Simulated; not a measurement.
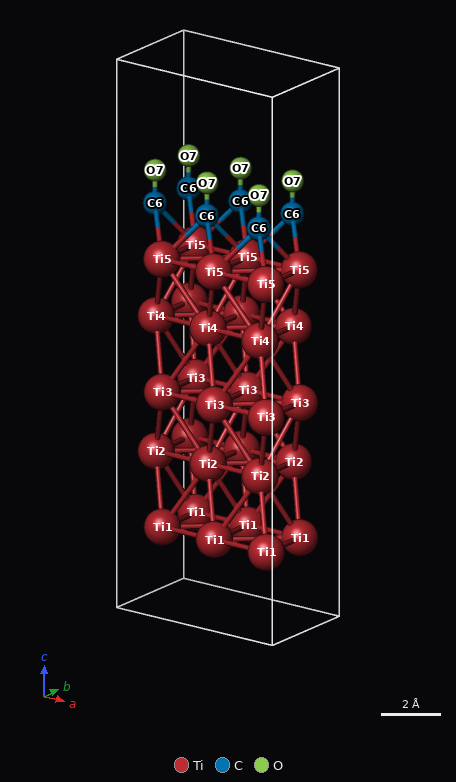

*The structure as given in the input (ball-and-stick view of the 3 × 2 repeat of the cell, with the vacuum cut short, seen slightly off an axis; atoms are numbered from 1 in the order of the input). An atom can appear more than once, as a periodic image.*

Near neighbours in the periodic cell (some may lie outside the picture): Ti has 9 Ti at 2.87 to 2.94 Å; Ti has 12 Ti at 2.74 to 2.94 Å; Ti has 3 C at 2.26 to 2.48 Å and 9 Ti at 2.74 to 2.94 Å; C has 1 O at 1.16 Å and 3 Ti at 2.26 to 2.48 Å; O has 1 C at 1.16 Å.

# Ti$_{5}$CO: single-point calculation

The run: single-point calculation of Ti$_{5}$CO (slab, 7 atoms in the cell). Method and program: DFT, r2SCAN, plane waves, PAW, no spin polarisation.

The structure derives from an entry of the Crystallography Open Database. Figures and captions count atoms from 1; the log counts them from 0 in places.

## The program's output
```
Warning: basis.ecutwfc = 250 eV is below the records' recommended 500 eV, and the density's cutoff is lower with it unless basis.ecutrho_ratio is high enough to keep the records' density cutoff: compare with a run at a higher cutoff
Engine: dft, x86_64-unknown-linux-gnu
Pseudopotentials: kind: paw
Pseudopotential: Ti, paw, valence charge 12, recommended cutoff 500 eV (meta_gga), Ti.paw
Pseudopotential: C, paw, valence charge 4, recommended cutoff 500 eV (meta_gga), C.paw
Pseudopotential: O, paw, valence charge 6, recommended cutoff 500 eV (meta_gga), O.paw
Functional definition: r2SCAN
  parameter k0 = 0.174
  parameter k1 = 0.065
  parameter a1 = 4.9479
  exchange = r2scan_x(k0 = k0, k1 = k1, a1 = a1)
  correlation = r2scan_c
Crystal: 7 atoms, lattice volume = 219.614 Å³
Basis set: ecut = 250 eV, 1995 PW (Γ), exchange–correlation on 64×64×640 points (64 copies of the dense FFT grid, shifted against one another)
Bands: 42, of which v1, the nominal top of the filled ones, is band 35 counted from 1 (34 counted from 0)
Symmetry: 2 space group operations
Space group: Cm (ITA 8), of the structure as read, at distance tolerance 6.0e-5 Å
k-points: 43 of 144 (time reversal used)
Non-local potential: Ti, projectors of the file, l = 0: 3, l = 1: 2, l = 2: 3, l = 3: 1
Non-local potential: C, projectors of the file, l = 0: 2, l = 1: 2, l = 2: 1
Non-local potential: O, projectors of the file, l = 0: 2, l = 1: 2, l = 2: 1
PAW form: soft (Blöchl's): semilocal exchange-correlation on the pseudo side does not see the compensation charge
PAW frozen core: Ti, regenerated for the run's functional (the file was generated under x = pbe(κ = 0.804, μ = 0.2195149727645171), c = pbe(β = 0.06672455060314922))
PAW frozen core: C, regenerated for the run's functional (the file was generated under x = pbe(κ = 0.804, μ = 0.2195149727645171), c = pbe(β = 0.06672455060314922))
PAW frozen core: O, regenerated for the run's functional (the file was generated under x = pbe(κ = 0.804, μ = 0.2195149727645171), c = pbe(β = 0.06672455060314922))
PAW one-centre angular grid: Ti, 590 points (default); XC on 160 Gauss nodes
PAW one-centre angular grid: C, 302 points (default); XC on 239 of its mesh's 2573 points in the sphere
PAW one-centre angular grid: O, 302 points (default); XC on 160 Gauss nodes
Initial density: superposition of atomic densities (neutral atoms: chi_scale 0, normalization atom), corrected by the library's trained network
Initial wavefunctions: pseudopotential atomic-orbital guess
Functional: x = r2scan, c = r2scan; τ floored in thin density (d = 2e-4 eV/Å³)
SCF iter   1: F=—  HF=-13332.983303 eV  |F-HF|=—  |Δ(HF+E_count)|=         —  Δρ=2.90e-2  dr2=2.54e0  dr2_τ=5.08e-1  ethr=1.77e-3  p=-0.071 e·Å  D=-5.85e-2 V/Å  ΔV_dip=1.72 eV  dr2_dipole=7.97e-1  V_vac-E_F(+/−)=5.61/3.89 eV  ⟨swp⟩=8.5  Hψ=8396  notcnv=0
efield: sawtooth ramp at fractional position 0.9730 (placed from the atoms, in the widest stretch of the axis that holds none; the zero of the levels goes with the place), width 0.0400; the density the first Hamiltonian is built on has a dipole p = -0.071 e·Å; the dipole correction subtracts the counter field D = -5.85e-2 V/Å, which shifts the + side's vacuum level by +1.72 eV against the − side's; the planar-averaged density in the ramp window peaks in size at 5.3e-5 e/Å³
preconditioner: auto → LDOS  [metal: Δε(μ)=0.004 eV  Ē_g=4.251 eV  σ=0.100 eV  W_gap=0.02  n_scr=20 (ndim 8)  ℏωp=13.3 eV  f_vac=0.487  D(μ)=8.49/eV (n_scr^D=78)  β→1.0]
SCF iter   2: F=—  HF=-13332.974970 eV  |F-HF|=—  |Δ(HF+E_count)|=   8.33e-3  Δρ=2.09e-2  dr2=1.12e0  dr2_τ=7.80e-2  ethr=1.77e-3  p=-0.084 e·Å  D=-6.90e-2 V/Å  ΔV_dip=2.03 eV  dr2_dipole=8.63e-2  V_vac-E_F(+/−)=6.60/4.57 eV  ⟨swp⟩=3.2  Hψ=4152  notcnv=0  defer=42
SCF iter   3: F=—  HF=-13332.768826 eV  |F-HF|=—  |Δ(HF+E_count)|=   2.06e-1  Δρ=2.26e-3  dr2=1.91e-2  dr2_τ=1.57e-3  ethr=1.60e-3  p=-0.080 e·Å  D=-6.63e-2 V/Å  ΔV_dip=1.95 eV  dr2_dipole=4.02e-3  V_vac-E_F(+/−)=6.42/4.47 eV  ⟨swp⟩=3.5  Hψ=3925  notcnv=0  defer=42
SCF iter   4: F=—  HF=-13332.769334 eV  |F-HF|=—  |Δ(HF+E_count)|=   5.08e-4  Δρ=8.72e-4  dr2=3.77e-3  dr2_τ=1.87e-4  ethr=2.73e-5  p=-0.078 e·Å  D=-6.43e-2 V/Å  ΔV_dip=1.89 eV  dr2_dipole=3.54e-4  V_vac-E_F(+/−)=6.41/4.52 eV  ⟨swp⟩=2.5  Hψ=3043  notcnv=0  defer=35
SCF iter   5: F=—  HF=-13332.769625 eV  |F-HF|=—  |Δ(HF+E_count)|=   2.91e-4  Δρ=3.64e-4  dr2=3.82e-4  dr2_τ=1.99e-5  ethr=5.38e-6  p=-0.077 e·Å  D=-6.36e-2 V/Å  ΔV_dip=1.87 eV  dr2_dipole=5.16e-6  V_vac-E_F(+/−)=6.41/4.54 eV  ⟨swp⟩=2.2  Hψ=2548  notcnv=0  defer=35
SCF iter   6: F=—  HF=-13332.769872 eV  |F-HF|=—  |Δ(HF+E_count)|=   2.46e-4  Δρ=1.64e-4  dr2=1.02e-4  dr2_τ=2.58e-6  ethr=5.46e-7  p=-0.077 e·Å  D=-6.33e-2 V/Å  ΔV_dip=1.86 eV  dr2_dipole=2.25e-5  V_vac-E_F(+/−)=6.41/4.55 eV  ⟨swp⟩=3.3  Hψ=3317  notcnv=0  defer=35
SCF iter   7: F=—  HF=-13332.769937 eV  |F-HF|=—  |Δ(HF+E_count)|=   6.47e-5  Δρ=5.59e-5  dr2=6.78e-6  dr2_τ=3.13e-7  ethr=1.45e-7  p=-0.077 e·Å  D=-6.32e-2 V/Å  ΔV_dip=1.86 eV  dr2_dipole=1.64e-7  V_vac-E_F(+/−)=6.41/4.55 eV  ⟨swp⟩=2.1  Hψ=2400  notcnv=0  defer=35
SCF iter   8: F=—  HF=-13332.769967 eV  |F-HF|=—  |Δ(HF+E_count)|=   2.99e-5  Δρ=1.83e-5  dr2=7.14e-7  dr2_τ=2.10e-8  ethr=9.69e-9  p=-0.077 e·Å  D=-6.33e-2 V/Å  ΔV_dip=1.86 eV  dr2_dipole=3.13e-10  V_vac-E_F(+/−)=6.41/4.55 eV  ⟨swp⟩=2.7  Hψ=3272  notcnv=0  defer=35
SCF iter   9: F=—  HF=-13332.769967 eV  |F-HF|=—  |Δ(HF+E_count)|=   7.61e-7  Δρ=8.32e-6  dr2=2.46e-7  dr2_τ=7.84e-9  ethr=1.43e-10  p=-0.077 e·Å  D=-6.33e-2 V/Å  ΔV_dip=1.86 eV  dr2_dipole=1.10e-8  V_vac-E_F(+/−)=6.41/4.55 eV  ⟨swp⟩=12.5  Hψ=9379  notcnv=0
SCF iter  10: F=—  HF=-13332.769965 eV  |F-HF|=—  |Δ(HF+E_count)|=   2.34e-6  Δρ=3.46e-6  dr2=1.67e-7  dr2_τ=1.62e-9  ethr=1.43e-10  p=-0.077 e·Å  D=-6.33e-2 V/Å  ΔV_dip=1.86 eV  dr2_dipole=5.91e-8  V_vac-E_F(+/−)=6.41/4.55 eV  ⟨swp⟩=7.0  Hψ=8027  notcnv=0
SCF iter  11: F=-13332.769964 eV  HF=-13332.769964 eV  |F-HF|=1.12e-7  |Δ(HF+E_count)|=   6.32e-7  Δρ=1.56e-6  dr2=2.91e-8  dr2_τ=6.00e-10  ethr=1.43e-10  p=-0.077 e·Å  D=-6.33e-2 V/Å  ΔV_dip=1.86 eV  dr2_dipole=9.01e-9  V_vac-E_F(+/−)=6.41/4.55 eV  ⟨swp⟩=3.2  Hψ=7651  notcnv=0
WARN: efield: at this solve's end the planar-averaged density reaches 2.98e-5 e/Å³ inside the ramp window [0.9390, 0.0470] (bound 1e-5 e/Å³), and -1.43e-5 e/Å³ on another of its planes; by the running means of the window's planes the mean density over a ramp is at most 1.32e-5 e/Å³, which is held to the bound (the quickstart, § The vacuum guard, A window that rings); the window's nearer edge stands 7.12 Å from this solve's nearest atom along the axis. Its work functions, free energy, forces, stress, dipole, levels and responses can be off, and this figure does not tell by how much. A short vacuum, a low `basis.ecutwfc` or `basis.ecutrho_ratio` and negative occupations (`scf.occupations.method`) can put density there. See the manual's quickstart, § The vacuum guard
SCF 1 converged in 11 iterations: F = -13332.769964 eV  dr2 = 2.91e-8
  greatest PAW one-centre occupation: 1.029 electrons in one spin orbital (limit 2), on the Ti atom at site 4 (counted from 0), in its partial waves of l = 1
```

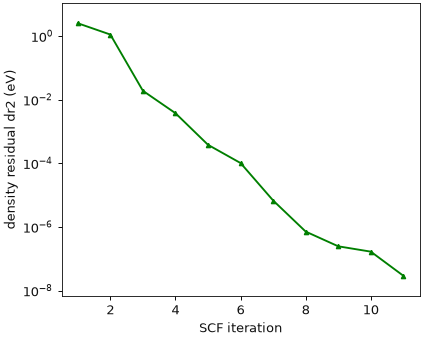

*Convergence of the self-consistent field: density residual dr2 against the SCF iteration.*

The residual falls at every step.

```
SCF converged after 11 iterations
Free energy (F): -13332.769964 eV
Harris-Foulkes:  -13332.769964 eV  (|F-HF|=1.12e-7)
Internal energy: -13332.727310 eV  (E = F + TS)
E sigma→0 (E₀):  -13332.748637 eV
Entropy (-TS):   -0.042654 eV (-6.093 meV/atom)
Fermi energy:    2.973711 eV
Dipole field:    D = -0.063379 V/Å  (p = -0.076921 e·Å, saw-weighted, corrected)
Work function:   Φ+ = 6.4140 eV   Φ− = 4.5495 eV
Levels:          The Fermi level and band energies are counted from a zero that moves with the ramp; work functions are not
Vacuum region:   at the solve's end the planar-averaged density reaches 2.98e-5 e/Å³ inside the ramp window [0.9390, 0.0470] (bound 1e-5 e/Å³), and -1.43e-5 e/Å³ on another of its planes; by the running means of the window's planes the mean density over a ramp is at most 1.32e-5 e/Å³, which is held to the bound (the quickstart, § The vacuum guard, A window that rings)
--- Per-component energies (eV) ---
  E_band       = -1571.635584
  E_kinetic    = 1643.498660
  E_local      = -89563.094883  (includes V_loc(G=0)·N_el)
  E_nonlocal   = 102.698878
  E_hartree    = 43992.600164
  E_xc         = -585.720421
  E_vxc        = -837.568691  (∫ρ·V_xc dr)
  E_paw        = -5546.391398  (= ΣΔE_a)
  E_vpaw       = -958.302585  (= ΣTr[D̂ρ^β])
  E_aug_tail   = 0.023151  (compensation charges beyond the density's cutoff)
  E_vtau       = 57.543737  (kinetic-family band-sum trace: ∫τ·v_τ [+ j·A + Jᵃ·Aᵃ] dr)
  E_efield     = 0.002438  (sawtooth field / dipole correction)
  E_vefield    = -1.624255  (∫n·V_field dr)
  E_ewald      = 36624.980103
  E_core_change = -1.324000  (= ΣΔE_core)
  E_smearing   = -0.042654  (= −TS)
  E_closure    = 0.000000  (closes the sum)
  Σ components = -13332.769964   (vs F -13332.769964, Δ=0.00e0)
--- Forces (eV/Å), atoms counted from 1 ---
  atom   1  Ti    -0.00275759     0.00159210     0.75046381
  atom   2  Ti     0.00119379    -0.00068924    -0.62367500
  atom   3  Ti    -0.00036547     0.00021100    -0.00046719
  atom   4  Ti    -0.01119499     0.00646343    -0.00970400
  atom   5  Ti     0.04328195    -0.02498885    -0.19251827
  atom   6  C     -0.01599247     0.00923326     0.77052010
  atom   7  O     -0.01422572     0.00821322    -0.69486577
  max |Σ_I F_I| component: 2.46e-4 eV/Å
--- Band table (eV; the first three rows and the last of 43) ---
  k-point 0: bands = ["-56.7571", "-56.6248", "-56.5814", "-56.5313", "-56.4990", "-32.0487", "-31.9661", "-31.7917", "-31.5755", "-31.5643", "-31.5634", "-31.4575", "-31.4464", "-31.4195", "-31.4083", "-31.4036", "-31.4004", "-31.3850", "-31.3762", "-31.3694", "-22.6138", "-8.2824", "-4.7839", "-3.3061", "-2.6742", "-2.6136", "-2.3886", "-1.1689", "-0.1376", "0.7316", "2.8430", "3.0491", "3.2698", "3.4826", "3.4855", "3.5144", "3.7027", "3.7268", "3.8049", "3.8113", "3.8120", "3.8647"]
  k-point 1: bands = ["-56.7510", "-56.6171", "-56.5751", "-56.5271", "-56.4951", "-32.0253", "-31.9487", "-31.7835", "-31.6003", "-31.5695", "-31.5651", "-31.4803", "-31.4567", "-31.4449", "-31.4296", "-31.4141", "-31.4023", "-31.3901", "-31.3825", "-31.3706", "-22.5834", "-8.2024", "-4.7241", "-3.1141", "-2.8130", "-2.6562", "-2.2072", "-1.0038", "0.0303", "0.8436", "2.7476", "2.9041", "3.1067", "3.3690", "3.4673", "3.5402", "3.6065", "3.6490", "3.8317", "3.8488", "3.9271", "3.9434"]
  k-point 2: bands = ["-56.7356", "-56.5971", "-56.5587", "-56.5160", "-56.4873", "-32.0033", "-31.9310", "-31.7870", "-31.6756", "-31.6057", "-31.5844", "-31.5440", "-31.5134", "-31.4842", "-31.4770", "-31.4415", "-31.4335", "-31.4070", "-31.3869", "-31.3712", "-22.5095", "-7.9925", "-4.6532", "-3.1692", "-2.7501", "-2.5493", "-1.7051", "-0.5606", "0.4526", "1.0718", "2.3283", "2.6007", "2.8109", "3.0080", "3.1786", "3.3771", "3.4515", "3.7053", "3.8998", "3.9569", "4.0685", "4.1231"]
  k-point 42: bands = ["-56.6747", "-56.5023", "-56.4868", "-56.4796", "-56.4677", "-32.0449", "-31.9881", "-31.9756", "-31.9340", "-31.8451", "-31.7717", "-31.6498", "-31.6380", "-31.5728", "-31.5718", "-31.5085", "-31.5047", "-31.4970", "-31.4643", "-31.4218", "-22.1917", "-6.9534", "-5.4405", "-3.5561", "-3.1557", "0.2747", "0.3427", "0.6311", "0.8245", "0.8662", "1.3604", "1.8467", "1.9840", "2.0574", "2.9355", "3.2320", "3.4330", "3.7915", "3.9126", "4.0700", "4.1222", "4.4351"]
```

This output came from the following input.

## Input file
```yaml
crystal:
  lattice:
    - [2.935796943, 0.0, 0.0]
    - [-1.4678984715, 2.542474733, 0.0]
    - [0.0, 0.0, 29.4223858137]
  atoms:
    - { symbol: Ti, position: [0.6666666667, 0.3333333333, 0.2888956746] }
    - { symbol: Ti, position: [0.3333333333, 0.6666666667, 0.3676825028] }
    - { symbol: Ti, position: [0.662956933, 0.337043067, 0.4476857419] }
    - { symbol: Ti, position: [0.3302424693, 0.6697575307, 0.5272719315] }
    - { symbol: Ti, position: [0.6384901501, 0.3615098499, 0.6036555751] }
    - { symbol: C, position: [0.2648353596, -0.2648353596, 0.6577145188] }
    - { symbol: O, position: [0.2820973714, -0.2820973714, 0.6970841435] }
basis:
  ecutwfc: "250 eV"
kpoints:
  mp_grid: { grid: [12, 12, 1] }
hamiltonian:
  xc: r2scan
scf:
  occupations: { method: gaussian, width: 0.1 }
output:
  forces: true
  eigenvalues: true
efield:
  axis: 3
  dipole_correction: true
  ramp_width: 0.04
```

Launch command:
```bash
dft run input.yaml --threads 2 --pin off --max-ram 5120MiB --backend cpu --events-out ev --progress --plain --runs-dir out
```

## Key numbers

- outcome: converged
- electrons treated: 70
- free energy: −13332.7700 eV
- Fermi energy: 2.974 eV
- gap on the k-point mesh: none (metallic)
- largest force (length of the vector): 0.771 eV/Å
- hardware: 2 threads of Intel Xeon (Granite Rapids), 192 GiB of memory available, shared host
- wall time: 11 s (CPU time 22 s)
- peak memory: 0.57 GiB

Settings chosen away from the usual ones: basis.ecutwfc set to 250 eV (from 500). These settings are looser than, or depart from, a standard set-up, so the numbers are not reference values for this system. The program warns: the cutoff is below the recommended one; the density in the vacuum is higher than it should be, so vacuum levels may be off.
